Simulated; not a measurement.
**A series of single points on Be**

System: Be (Cmcm, 2 atoms in the cell).
Method: DFT PBE, scalar-relativistic, plane waves, PAW, no spin polarisation.

The 8 runs differ only in the geometry, by a strain of the cell at fixed fractional positions. Against run 5, the strain is εyy = η. The structure derives from an entry of the Crystallography Open Database.

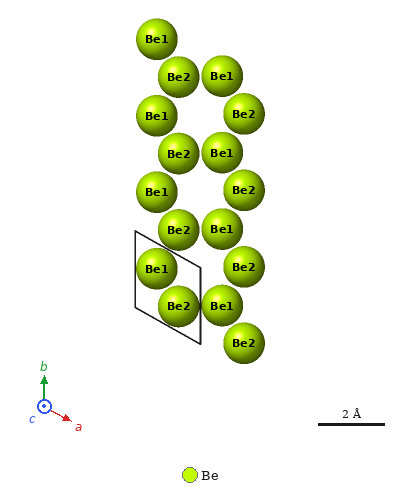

Figure 1. The structure of run 5 (spheres-only view of the cell of the calculation, repeated 2 × 4 × 1, along the c axis; atoms are numbered from 1 in the order of the input). An atom can appear more than once, as a periodic image.

## Input of run 5
```yaml
crystal:
  lattice:
    - [2.2995019849, 0.0, 0.0]
    - [-1.1497509925, 2.0412128133, 0.0]
    - [0.0, 0.0, 3.6009]
  atoms:
    - { symbol: Be, position: [0.3333333333, 0.6666666667, 0.25] }
    - { symbol: Be, position: [0.6666666667, 0.3333333333, 0.75] }
basis:
  ecutwfc: 420
kpoints:
  mp_grid: { grid: [24, 24, 14] }
hamiltonian:
  xc: pbe
scf:
  occupations: { method: gaussian, width: 0.15 }
output:
  forces: true
  stress: true
  eigenvalues: true
```

Command:
```bash
dft run input.yaml --threads 1 --pin off --max-ram 2560MiB --backend cpu --events-out ev --progress --plain --runs-dir out
```

Lattice vectors (Å) and fractional positions of run 5:
```
   2.299502    0.000000    0.000000
  -1.149751    2.041213    0.000000
   0.000000    0.000000    3.600900
Be  0.333333  0.666667  0.250000
Be  0.666667  0.333333  0.750000
```

Run 2 differs from it as follows:
```diff
-    - [-1.1497509925, 2.0412128133, 0.0]
+    - [-1.1497509925, 1.8420700999, 0.0]
```

## Results, with one run withheld

```csv
run,strain parameter η (%),"free energy per atom, from the lowest run given (meV)",pressure (GPa)
1,−12.1951,64.98,9.34
2,−9.7561,?,?
3,−7.3171,8.57,1.21
4,−4.8780,0.00,−1.99
5,0.0000,12.37,−7.07
6,2.4390,30.68,−9.07
7,4.8780,56.04,−10.74
8,6.0976,71.02,−11.47
```

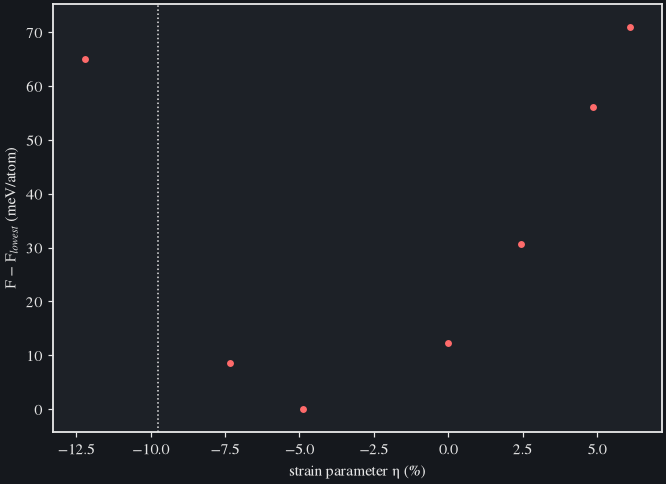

Figure 2. Free energy per atom of the runs given; the dotted line marks run 2.

Fit the runs given and predict run 2.

A cubic polynomial in the coordinate, fitted to the 7 runs given, misses them by at most 0.32 meV per atom. With x = η + 1.5679, it reads F = 4.1764 + 3.9681 x + 0.7402 x² − 0.016093 x³ (meV per atom). At run 2 it gives 30.15 meV per atom, and the run itself gives 29.53. The fit has its minimum at η = −4.0478 %. The fit misses that run by 0.62 meV per atom.

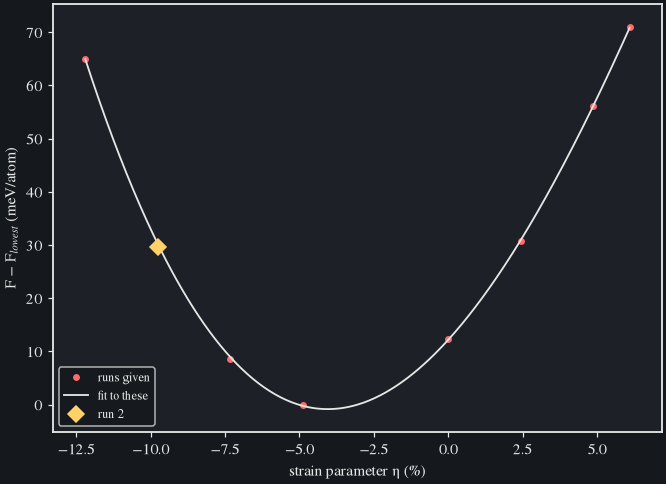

Figure 3. The fit and the withheld run.

## Output, shortened to warnings, some set-up lines, iterations and results (run 2)
```
Basis set: ecut = 420 eV, 309 PW (Γ), exchange–correlation on 32×30×50 points (8 copies of the dense FFT grid, shifted against one another)
Symmetry: 8 space group operations
k-points: 1256 of 8064
Initial density: superposition of atomic densities (neutral atoms: chi_scale 0, normalization atom), corrected by the library's trained network
[...]
SCF iter   1: F=—  HF=-185.461413 eV  |F-HF|=—  |Δ(HF+E_count)|=         —  Δρ=1.57e-3  dr2=2.46e-4  ethr=1.77e-3  ⟨swp⟩=5.4  Hψ=63923  notcnv=0
SCF iter   2: F=—  HF=-185.461445 eV  |F-HF|=—  |Δ(HF+E_count)|=   3.18e-5  Δρ=9.67e-4  dr2=9.63e-5  ethr=6.15e-6  ⟨swp⟩=1.3  Hψ=17975  notcnv=0
SCF iter   3: F=—  HF=-185.461419 eV  |F-HF|=—  |Δ(HF+E_count)|=   2.62e-5  Δρ=3.23e-5  dr2=8.70e-8  ethr=2.41e-6  ⟨swp⟩=1.0  Hψ=7534  notcnv=0
SCF iter   4: F=-185.461418 eV  HF=-185.461418 eV  |F-HF|=4.13e-10  |Δ(HF+E_count)|=   4.35e-7  Δρ=3.94e-6  dr2=1.75e-9  ethr=2.17e-9  ⟨swp⟩=2.1  Hψ=9812  notcnv=0
SCF iter   5: F=-185.461418 eV  HF=-185.461418 eV  |F-HF|=3.35e-12  |Δ(HF+E_count)|=  3.55e-10  Δρ=4.64e-7  dr2=1.54e-11  ethr=4.38e-11  ⟨swp⟩=1.0  Hψ=7593  notcnv=0
SCF iter   6: F=-185.461418 eV  HF=-185.461418 eV  |F-HF|=0.00e0  |Δ(HF+E_count)|=  4.15e-12  Δρ=2.55e-8  dr2=5.66e-14  ethr=1.00e-12  ⟨swp⟩=1.0  Hψ=18903  notcnv=0
SCF 1 converged in 6 iterations: F = -185.461418 eV  dr2 = 5.66e-14
SCF converged after 6 iterations
Free energy (F): -185.461418 eV
Harris-Foulkes:  -185.461418 eV  (|F-HF|=0.00e0)
Internal energy: -185.459995 eV  (E = F + TS)
E sigma→0 (E₀):  -185.460707 eV
Entropy (-TS):   -0.001423 eV (-0.712 meV/atom)
Fermi energy:    8.666558 eV
--- Per-component energies (eV) ---
  E_band       = 13.247676
  E_kinetic    = 43.138547
  E_local      = 5.947297  (includes V_loc(G=0)·N_el)
  E_nonlocal   = 9.021991
  E_hartree    = 0.081563
  E_xc         = -39.953990
  E_vxc        = -42.114490  (∫ρ·V_xc dr)
  E_paw        = -119.215293  (= ΣΔE_a)
  E_vpaw       = -2.908793  (= ΣTr[D̂ρ^β])
  E_aug_tail   = -0.000001  (compensation charges beyond the density's cutoff)
  E_ewald      = -84.480108
  E_smearing   = -0.001423  (= −TS)
  E_closure    = 0.000000  (closes the sum)
  Σ components = -185.461418   (vs F -185.461418, Δ=0.00e0)
--- Forces (eV/Å), atoms counted from 1 ---
  atom   1  Be     0.00000000    -0.20694958     0.00000000
  atom   2  Be    -0.00000000     0.20694958     0.00000000
  max |Σ_I F_I| component: 0.00e0 eV/Å
--- Stress (GPa, compression-positive) ---
       -3.140585      -0.000000       0.000000
       -0.000000      21.675446       0.000000
        0.000000       0.000000      -3.651337
  P = ⅓ Tr σ = 4.9612 GPa (49.612 kbar)
```

Time and hardware: 8 timed runs behind this (PBE single point; inputs of 2 atoms) took 5.2 to 7.7 s of wall time each (median 7.1 s), on one thread of virtual AMD Turin (Zen 5). The hosts were shared, so the times are rough. The program was a development build.
